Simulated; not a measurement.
# CaH2S2 (model structure) sheet: optical absorption, part 2 of 2

Wanted: the polarisability per area and the absorbance of a CaH2S2 (model structure) sheet. The structure is a model built here, which may or may not match a known phase.

DFT, PBE, plane-wave PAW, default files, scalar-relativistic, independent-particle optical response without local fields.

So far: The structure; Relaxation.

## Step 3: Ground state and bands

First the ground state: is it a metal or has it a gap?

This step: DFT, PBE, plane-wave PAW, default files, scalar-relativistic, ground state.

The cell differs from the one that the last finished run ended in (c 33.654 → 20.320 Å).

File input.yaml:

```yaml
crystal:
  lattice:
    - [4.4185257886, -0.0148848016, 0.0]
    - [2.2470595394, 3.8045124692, 0.0]
    - [0.0, 0.0, 20.32]
  atoms:
    - { symbol: Ca, position: [0.2951739855, 0.3662493745, 0.5] }
    - { symbol: S, position: [-0.0370401479, 0.0340846297, 0.5645893354] }
    - { symbol: S, position: [0.6273387303, 0.6984635079, 0.4354106646] }
    - { symbol: H, position: [0.9612547189, 0.0327527468, 0.6309929838] }
    - { symbol: H, position: [0.6286706132, 0.7001686411, 0.3690070162] }
kpoints:
  mp_grid: { grid: [7, 7, 1] }
  band_path:
    path:
      - [0.0, 0.0, 0.0]
      - [0.33208298, -0.33208298, 0.0]
      - [0.66791702, 0.33208298, 0.0]
      - [0.5, 0.5, 0.0]
      - [0.0, 0.0, 0.0]
    npoints: 15
scf:
  occupations: { method: fermi_dirac, width: 0.05 }
  n_extra_bands: 9
hamiltonian:
  xc: pbe
  pseudopotentials: { kind: paw }
output:
  forces: true
  stress: true
  populations: true
  write_bands: true
  write_density: true
  write_potential: true
  elf: true
  volumetric_format: npy
```

Run with:

```sh
> dft run input.yaml --threads 4 --pin off --max-ram 8192MiB --backend cpu --events-out ev --progress --plain --runs-dir out
```

Numbers of over 12 decimals in the logs are rounded to 6 here.

Output:

```text
[...]
Crystal: 5 atoms, lattice volume = 342.266 Å³
Basis set: ecut = 420 eV, 6729 PW (Γ), exchange–correlation on 60×60×288 points (8 copies of the dense FFT grid, shifted against one another)
Bands: 21, of which v1, the nominal top of the filled ones, is band 12 counted from 1 (11 counted from 0)
Symmetry: 2 space group operations
[...]
k-points: 16 of 49 (time reversal used)
[...]
SCF iter   1: F=—  HF=-3657.255467 eV  |F-HF|=—  |Δ(HF+E_count)|=         —  Δρ=1.59e-3  dr2=2.72e-2  ethr=1.77e-3  ⟨swp⟩=10.5  Hψ=2732  notcnv=0  defer=3
[...]
SCF iter   8: F=-3657.255434 eV  HF=-3657.255434 eV  |F-HF|=6.33e-10  |Δ(HF+E_count)|=   3.36e-8  Δρ=3.23e-7  dr2=4.46e-10  ethr=1.45e-10  ⟨swp⟩=11.1  Hψ=2253  notcnv=0
SCF 1 converged in 8 iterations: F = -3657.255434 eV  dr2 = 4.46e-10
[...]
NSCF: frozen V_eff on 61 k-points
WARN: The output density's exchange-correlation potential varies sharply where the density is thin. Do not read a vacuum level from v_tot or v_xc, or from such a field of the output density. On a cell that repeats whose density bears no net charge and no dipole along the vacuum's axis use v_es (v_loc + v_h of the components); under efield.dipole_correction with no amplitude use v_es + v_field, which holds any externa [...]
SCF converged after 8 iterations
an eigenvalue changed by more than its tolerance at an iteration that met the thresholds in force, so the SCF went on 1 time: the last check found none over its tolerance
Free energy (F): -3657.255434 eV
[...]
Internal energy: -3657.255434 eV  (E = F + TS)
E sigma→0 (E₀):  -3657.255434 eV
Fermi energy:    -1.146553 eV
[...]
--- Forces (eV/Å), atoms counted from 1 ---
  atom   1  Ca    -0.00011637     0.00020469     0.00000000
  atom   2  S     -0.00112838    -0.00052953     0.00103371
  atom   3  S      0.00103214     0.00069880    -0.00103371
  atom   4  H     -0.00013162    -0.00032212    -0.00135561
  atom   5  H      0.00034412    -0.00005164     0.00135561
  max |Σ_I F_I| component: 1.97e-7 eV/Å
--- Stress (GPa, compression-positive) ---
        0.000583      -0.011850      -0.001917
       -0.011850       0.014689      -0.001090
       -0.001917      -0.001090      -0.002076
  P = ⅓ Tr σ = 0.0044 GPa (0.044 kbar)
--- Band table (eV; the first three rows and the last of 16) ---
  k-point 0: bands = [... 8 lower, -4.1174, -4.1038, -3.0896, -3.0607, 0.7734, 1.3753, 1.4010, 1.6909, ... 5 higher]
  k-point 1: bands = [... 8 lower, -4.1112, -4.0843, -3.4412, -3.1842, 1.0292, 1.3459, 1.5182, 1.6630, ... 5 higher]
  k-point 2: bands = [... 8 lower, -4.3086, -4.0056, -3.9632, -3.4106, 1.0561, 1.5235, 1.8968, 2.1649, ... 5 higher]
  k-point 15: bands = [... 8 lower, -4.7871, -4.1262, -4.0153, -3.6187, 1.0766, 2.0015, 2.2486, 2.9664, ... 5 higher]
--- Löwdin populations: 5 sites ---
  site symbol       q [e]
     0     Ca      8.4086
     1      S      6.7674
     2      S      6.7674
     3      H      0.8462
     4      H      0.8462
  spilling = 0.015175 (of n_electrons = 24.000000)
```

Elapsed: 5.9 s, on 4 threads of Intel Xeon Platinum 8375C at 2.90GHz (Ice Lake), shared host; peak memory 0.73 GiB.

In the SCF lines HF is the Harris–Foulkes energy and dr2 the Hartree energy of the density residual, in eV; the loop may stop once dr2 is under the threshold and the program's other checks hold. Hψ counts applications of the Hamiltonian.

Numbers from this step:

| Property | Result |
| --- | --- |
| free energy | -3657.2554 eV |
| Fermi energy | -1.147 eV |
| gap by band count | 3.834 eV |
| electrons | 24 |
| symmetry operations | 2 |
| gap on the k-mesh | 3.834 eV |
| gap on the path | 3.834 eV |
| least direct gap on the path | 3.834 eV |

There is a gap, 3.83 eV on the path, so no carriers' term is needed.

Electronic bands along the path, in eV, zero at the Fermi level; v1 is the highest filled band, c1 the lowest empty one:

| point | v4 | v3 | v2 | v1 | c1 | c2 | c3 | c4 |
| --- | --- | --- | --- | --- | --- | --- | --- | --- |
| Γ | -2.97 | -2.96 | -1.94 | -1.91 | 1.92 | 2.52 | 2.55 | 2.84 |
| X | -3.61 | -3.09 | -3.08 | -2.48 | 2.85 | 2.89 | 3.08 | 4.52 |
| A1 | -3.61 | -3.09 | -3.08 | -2.48 | 2.85 | 2.89 | 3.08 | 4.52 |
| Y | -3.67 | -2.92 | -2.70 | -2.49 | 1.97 | 3.28 | 3.46 | 3.96 |
| Γ | -2.97 | -2.96 | -1.94 | -1.91 | 1.92 | 2.52 | 2.55 | 2.84 |

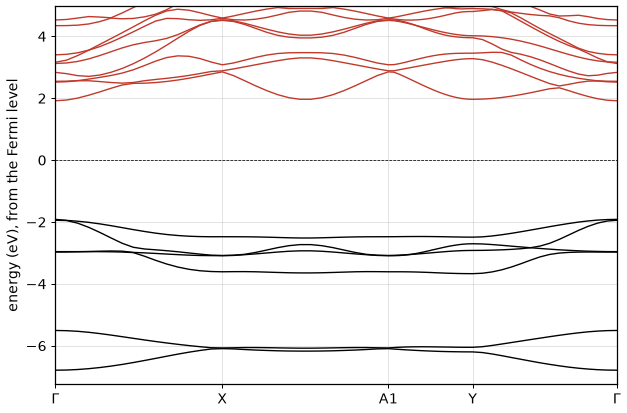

Electronic bands along the path; lines of filled and empty bands in two colours.

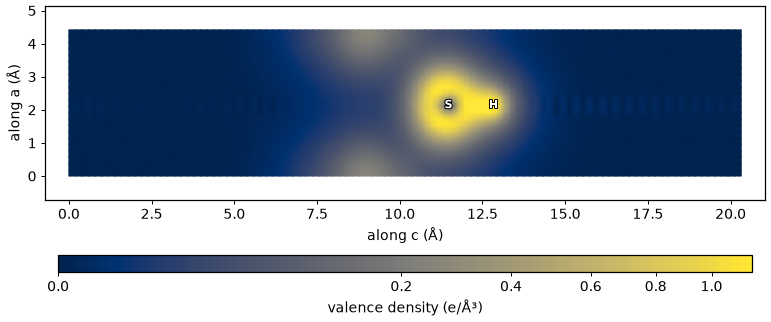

Valence density in the ca plane at fractional y = 0.033, with atoms of S and H within 0.2 Å of it. It is the smooth field of the valence electrons, not physical close to the nuclei. The map starts off the cell's origin, so that atoms lie inside it. The colour scale is stretched toward low values.

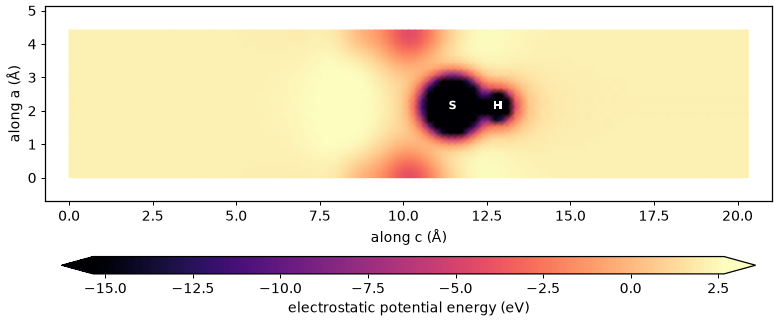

Electrostatic potential energy in the ca plane at fractional y = 0.033, with atoms of S and H within 0.2 Å of it. With pseudopotentials it is smooth inside the atoms' cores, unlike the true potential. The map starts off the cell's origin, so that atoms lie inside it.

## Step 4: Spectrum

The spectrum is a sum over vertical transitions between filled and empty bands at the fixed density, so many empty bands are needed.

This step: DFT, PBE, plane-wave PAW, default files, scalar-relativistic, independent-particle optical response without local fields.

input.yaml, the sections that differ from step 3:

```yaml
kpoints:
  mp_grid: { grid: [7, 7, 1] }
scf:
  occupations: { method: fixed }
output:
  optics:
    e_range: [0, 15]
    de: 0.05
    sigma: 0.1
    nscf_kmesh: { grid: [10, 10, 1] }
    bands: { spectra_wanted_up_to: 15 }
# crystal, hamiltonian: as in step 3
```

Output:

```text
[...]
Crystal: 5 atoms, lattice volume = 342.266 Å³
Basis set: ecut = 420 eV, 6729 PW (Γ)
Bands: 17, of which v1, the nominal top of the filled ones, is band 12 counted from 1 (11 counted from 0)
Symmetry: 2 space group operations
[...]
k-points: 16 of 49 (time reversal used)
[...]
SCF iter   1: F=—  HF=-3657.257234 eV  |F-HF|=—  |Δ(HF+E_count)|=         —  Δρ=1.57e-3  dr2=2.27e-2  ethr=1.77e-3  ⟨swp⟩=6.5  Hψ=1430  notcnv=0  defer=42
[...]
SCF iter   9: F=-3657.255510 eV  HF=-3657.255510 eV  |F-HF|=4.55e-12  |Δ(HF+E_count)|=  1.46e-11  Δρ=2.25e-8  dr2=2.16e-12  ethr=1.00e-12  ⟨swp⟩=17.6  Hψ=2169  notcnv=0
SCF 1 converged in 9 iterations: F = -3657.255510 eV  dr2 = 2.16e-12
[...]
output.optics: what the bands over the 76 summed would add to eps1, eps2 and the energy-loss function is held between a lower and an upper bound (6 Lanczos steps). eps1, eps2 and their loss function (loss_summed_bands) are given on every row as the summed bands alone make them. Along an axis, on a row where the two bounds hold the loss function to about 1 % of the greater of itself and 0.5 % of |1/eps|, its cell (loss_completed) is given, with the completed eps1 and eps2 that it is formed of (a cell that is left empty reads nan in the table and null in the record). The two bounds hold it so along every axis on all 301 rows up to 15.000 eV. [rest of the remark cut]
SCF converged after 9 iterations
Free energy (F): -3657.255510 eV
[...]
Internal energy: -3657.255510 eV  (E = F + TS)
E sigma→0 (E₀):  -3657.255510 eV
Fermi energy:    -3.060721 eV
[...]
--- Band table (eV; the first three rows and the last of 16) ---
  k-point 0: bands = [... 8 lower, -4.1174, -4.1038, -3.0896, -3.0607, 0.7737, 1.3753, 1.4017, 1.6910, ... 1 higher]
  k-point 1: bands = [... 8 lower, -4.1112, -4.0843, -3.4412, -3.1842, 1.0295, 1.3461, 1.5186, 1.6630, ... 1 higher]
  k-point 2: bands = [... 8 lower, -4.3086, -4.0056, -3.9632, -3.4106, 1.0562, 1.5237, 1.8972, 2.1648, ... 1 higher]
  k-point 15: bands = [... 8 lower, -4.7871, -4.1262, -4.0153, -3.6186, 1.0766, 2.0016, 2.2486, 2.9666, ... 1 higher]
```

Run time: 29 s. Hardware: 4 threads; peak memory 1.6 GiB; 1.9 min of CPU time.

Read-outs, printed or worked out from the files:

```
static polarisability along x                         : 1.292 Å
onset (0.5 % absorbance, or the direct gap if higher) : 3.854 eV
strongest absorbance peak                             : 7.011 eV
peak absorbance                                       : 12.64 %
least direct gap on the mesh                          : 3.834 eV
bands summed                                          : 76
spectra valid up to                                   : 18.67 eV
program's estimate of the k-sum error in Im epsilon   : 0.11 %
electrons in the f-sum                                : 18.25
```

The absorbance of the free sheet has structure finer than the step of the table below, so its rows give means over 0.5 eV, whole bins alone (the curve runs from 0 to 15 eV). Peaks (eV: height): E ∥ x 5.75: 9.81, 7.00: 12.6, 7.55: 10.7, 8.30: 8.45, 9.45: 9.02, 10.25: 8.33, 13.20: 8.10; E ∥ y 5.70: 9.78, 7.00: 12.7, 7.55: 10.8, 8.30: 8.77, 9.45: 9.07, 10.25: 8.38, 13.20: 8.13.

The absorbance of the free sheet by photon energy; means over each step:

| photon energy (eV) | E ∥ x (%) | E ∥ y (%) |
| --- | --- | --- |
| 3.0 | 0 | 0 |
| 3.5 | 0.00533 | 0.00788 |
| 4.0 | 0.676 | 0.681 |
| 4.5 | 4.07 | 4.10 |
| 5.0 | 6.28 | 6.26 |
| 5.5 | 6.99 | 7.05 |
| 6.0 | 5.99 | 5.84 |
| 6.5 | 7.16 | 7.01 |
| 7.0 | 10.5 | 10.6 |
| 7.5 | 8.85 | 8.88 |
| 8.0 | 7.83 | 8.01 |
| 8.5 | 6.25 | 6.17 |
| 9.0 | 5.96 | 5.99 |
| 9.5 | 8.30 | 8.28 |
| 10.0 | 6.47 | 6.42 |
| 10.5 | 6.41 | 6.42 |
| 11.0 | 5.87 | 5.89 |
| 11.5 | 5.03 | 5.07 |
| 12.0 | 5.40 | 5.43 |
| 12.5 | 5.77 | 5.65 |
| 13.0 | 7.20 | 7.14 |
| 13.5 | 6.48 | 6.51 |
| 14.0 | 5.45 | 5.45 |
| 14.5 | 4.11 | 4.12 |

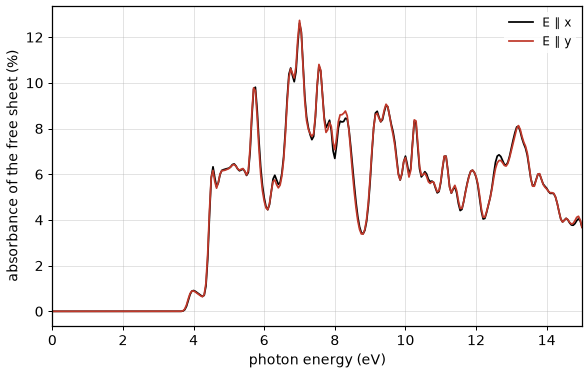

Absorbance of the free sheet against photon energy.

The Im polarisability per area has structure finer than the step of the table below, so its rows give means over 1 eV, whole bins alone (the curve runs from 0 to 15 eV). Peaks (eV: height): E ∥ x 4.5: 2.34, 5.8: 2.98, 7.0: 3.26, 7.5: 2.51, 9.4: 1.65, 10.2: 1.39, 13.2: 1.05; E ∥ y 4.5: 2.28, 5.7: 3.00, 7.0: 3.29, 7.5: 2.53, 9.4: 1.66, 10.2: 1.40, 13.2: 1.06.

Table of Im polarisability per area by photon energy; means over each step:

| photon energy (eV) | E ∥ x (Å) | E ∥ y (Å) |
| --- | --- | --- |
| 3 | 0 | 0 |
| 4 | 0.347 | 0.361 |
| 5 | 2.06 | 2.05 |
| 6 | 1.82 | 1.79 |
| 7 | 2.36 | 2.36 |
| 8 | 1.79 | 1.81 |
| 9 | 1.17 | 1.17 |
| 10 | 1.18 | 1.18 |
| 11 | 0.868 | 0.868 |
| 12 | 0.709 | 0.712 |
| 13 | 0.920 | 0.910 |
| 14 | 0.623 | 0.623 |

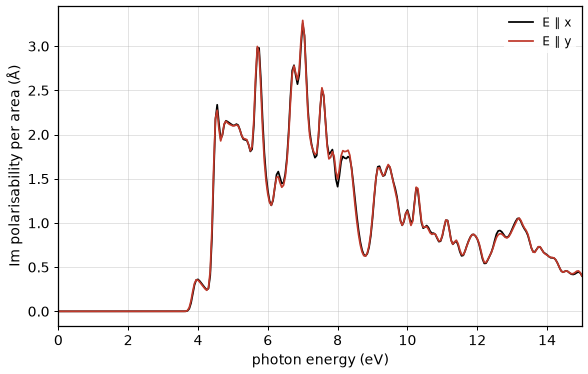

Im polarisability per area, plotted against photon energy.

The Re polarisability per area by photon energy:

| photon energy (eV) | E ∥ x (Å) | E ∥ y (Å) |
| --- | --- | --- |
| 0 | 1.29 | 1.29 |
| 1 | 1.32 | 1.32 |
| 2 | 1.43 | 1.42 |
| 3 | 1.67 | 1.67 |
| 4 | 2.36 | 2.34 |
| 5 | 1.79 | 1.79 |
| 6 | 0.469 | 0.514 |
| 7 | 0.460 | 0.409 |
| 8 | -0.230 | -0.205 |
| 9 | 0.504 | 0.496 |
| 10 | -0.353 | -0.364 |
| 11 | -0.260 | -0.257 |
| 12 | -0.437 | -0.432 |
| 13 | -0.241 | -0.237 |
| 14 | -0.621 | -0.614 |
| 15 | -0.550 | -0.558 |

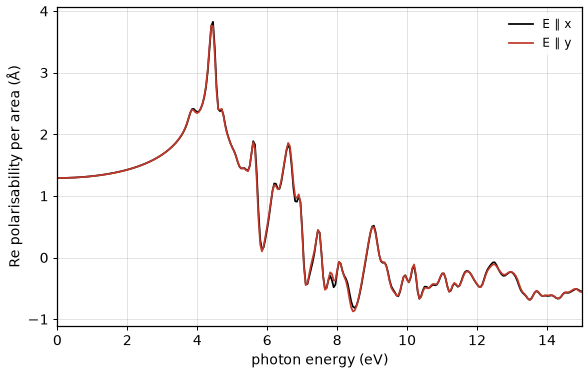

Re polarisability per area against photon energy.

## Step 5: Static response with local fields

Perturbation theory gives the static response with local fields and the functional's kernel, and it needs no empty bands.

This step: DFT, PBE, plane-wave PAW, default files, scalar-relativistic, static field response by perturbation theory with local fields.

input.yaml: that of step 4 with these lines changed.

```diff
@@ -11,2 +11,3 @@
     - { symbol: H, position: [0.6286706132, 0.7001686411, 0.3690070162] }
+  periodic: [true, true, false]
 kpoints:
@@ -18,8 +19,2 @@
   pseudopotentials: { kind: paw }
-output:
-  optics:
-    e_range: [0, 15]
-    de: 0.05
-    sigma: 0.1
-    nscf_kmesh: { grid: [10, 10, 1] }
-    bands: { spectra_wanted_up_to: 15 }
+dielectric: {}
```

Output:

```text
[...]
Warning: crystal.symmetry: narrowed to the stabiliser of the run's FFT grids — unitary ops 2 → 1. A dielectric: run reduces its k-points by its symmetry operations and, unless it solves one direction alone, fills in the field directions that it does not solve by them, which is exact only for operations that map its FFT grids onto themselves: under any other, a row that it fills in would bear another direction's share of the grids' error, or an atom's Born charges a like atom's. Excluded: 1 operation. The run can therefore solve more perturbations, solve them on more k-points, or both, and cost more. [rest of the remark cut]
[...]
Crystal: 5 atoms, lattice volume = 580.220 Å³
Basis set: ecut = 420 eV, 11413 PW (Γ), exchange–correlation on 60×60×480 points (8 copies of the dense FFT grid, shifted against one another)
Bands: 17, of which v1, the nominal top of the filled ones, is band 12 counted from 1 (11 counted from 0)
Symmetry: 2 space group operations
k-points: 25 of 49 (irreducible under 1 space group operation, time reversal used)
[...]
SCF iter   1: F=—  HF=-3657.256813 eV  |F-HF|=—  |Δ(HF+E_count)|=         —  Δρ=1.21e-3  dr2=2.25e-2  ethr=1.77e-3  ⟨swp⟩=8.4  Hψ=2550  notcnv=0  defer=74
[...]
SCF iter   9: F=-3657.255436 eV  HF=-3657.255436 eV  |F-HF|=4.59e-11  |Δ(HF+E_count)|=  2.93e-10  Δρ=4.23e-8  dr2=1.33e-11  ethr=1.00e-12  ⟨swp⟩=31.6  Hψ=4275  notcnv=0
SCF 1 converged in 9 iterations: F = -3657.255436 eV  dr2 = 1.33e-11
[...]
DFPT response loops at Γ: preconditioner auto → none (the input reference at scf.mixing.eps_inf says where Resta's filter doesn't serve); β = 0.50; Broyden in place of MSR1
SCF converged after 9 iterations
Free energy (F): -3657.255436 eV
[...]
Internal energy: -3657.255436 eV  (E = F + TS)
E sigma→0 (E₀):  -3657.255436 eV
Fermi energy:    -5.176116 eV
[...]
--- Band table (eV; the first three rows and the last of 25) ---
  k-point 0: bands = [... 8 lower, -6.2328, -6.2192, -5.2050, -5.1761, -1.3408 (-1.3408°), -0.7401 (-0.7401°), -0.7238 (-0.7238°), -0.4253, ... 1 higher]
  k-point 1: bands = [... 8 lower, -6.2266, -6.1997, -5.5566, -5.2995, -1.0848 (-1.0848°), -0.7707 (-0.7707°), -0.6014 (-0.6014°), -0.4525, ... 1 higher]
  k-point 2: bands = [... 8 lower, -6.4240, -6.1210, -6.0786, -5.5260, -1.0593 (-1.0593°), -0.5914 (-0.5913°), -0.2203 (-0.2203°), 0.0502, ... 1 higher]
  k-point 24: bands = [... 8 lower, -6.8839, -6.2533, -6.1458, -5.7534, -1.0513, -0.0933, 0.1509, 0.8406, ... 1 higher]
  ° read free of the cell's end (the report's vacuum.weakly_bound_levels)
--- Dielectric response (ions clamped): 3 representative field directions + reference, on 25 of 49 k-points (Σ response iterations 27) ---
  ε∞ (high-frequency dielectric tensor):
        1.416894     0.000039    -0.000088
        0.000039     1.416847    -0.000050
       -0.000088    -0.000050     1.125303
  α∞ (the layer's polarisability for a field applied outside it; Å, Gaussian; ε∞ is over the cell's 34.447 Å):
        1.142796     0.000108    -0.000240
        0.000108     1.142667    -0.000137
       -0.000240    -0.000137     0.343483
  Born effective charges Z* (e; rows j = field, columns β = displacement):
    site 0:
         2.46200    0.00762    0.00258
         0.00762    2.45293    0.00147
         0.00078    0.00045    0.53020
    site 1:
        -1.22486   -0.00360   -0.00389
        -0.00360   -1.22060   -0.00207
        -0.00167   -0.00085   -0.26576
    site 2:
        -1.22488   -0.00359   -0.00377
        -0.00359   -1.22059   -0.00228
        -0.00158   -0.00100   -0.26576
    site 3:
        -0.00612   -0.00022    0.00259
        -0.00022   -0.00587    0.00135
         0.00127    0.00064    0.00066
    site 4:
        -0.00613   -0.00021    0.00249
        -0.00021   -0.00587    0.00154
         0.00120    0.00077    0.00066
  Z* charge neutrality: 2.847e-5 e pre-enforcement
  k-mesh period / interband length: 30.8 Å / 1.49 Å = 20.60 at k = (0.0000, 0.0000, 0.0000), direct gap 3.835 eV — 14 or more, which is no proof of convergence; an axis of the mesh has one division: compare the results on two meshes, or along an axis of vacuum in a longer cell
```

Wall time 35 s (4 threads); peak memory 1.5 GiB.

This step gave:

```
static polarisability along x : 1.143 Å
```

Polarisability per area with local fields (Å):

```
1.14 0.00 0.00
0.00 1.14 0.00
0.00 0.00 0.34
```

Diagonal elements. Born, by row:

| atom | Z*xx (e) | Z*yy (e) | Z*zz (e) |
| --- | --- | --- | --- |
| Ca1 | 2.462 | 2.453 | 0.53 |
| S2 | -1.225 | -1.221 | -0.266 |
| S3 | -1.225 | -1.221 | -0.266 |
| H4 | -0.006 | -0.006 | 0.001 |
| H5 | -0.006 | -0.006 | 0.001 |

The principal values of the polarisability per area with local fields are 0.34, 1.14 and 1.14 Å.

## Step 6: Outcome

```yaml
gap_on_the_path: 3.83 eV
least_direct_gap_on_the_path: 3.83 eV
static_polarisability_along_x: 1.29 Å
onset_0p5_absorbance_or_the_direct_gap_if_higher: 3.85 eV
strongest_absorbance_peak: 7.01 eV
peak_absorbance: 12.6 %
static_polarisability_along_x_static_response_with_local_fields: 1.14 Å
```

At this level (PBE, independent particles) the CaH2S2 sheet has a static in-plane polarisability of 1.29 Å (1.14 Å with local fields) and absorbs 0.0 % of green light at normal incidence (E ∥ x). The gap on the path is direct, 3.83 eV. In the base run the highest peak of the absorbance is 12.6 % of normally incident light, at 7.01 eV (E ∥ x, up to 15 eV). With local fields and the functional's kernel the static response is 1.14 against 1.29 for independent particles (-12 %). In the base spectrum excitons and phonon-assisted transitions are missing, and so are local fields; PBE gaps are as a rule too small, which pulls the onset down and the polarisability up. In the base run ε includes the program's bounded estimate of what the bands above those summed add. In the base run the cell is 20.3 Å high, and the in-plane polarisability is (ε − 1) times that height over 4π; a run in another cell uses its own height.

[Logs are printed without paths, hosts, clocks, repeated set-up lines and the standing remarks that a program may print on its own settings, such as how far it seeks lower states.]

[Hosts, paths, dates, database ids (printed as entryN), source tags and the programs' standing remarks are cut or masked in the printed files.]
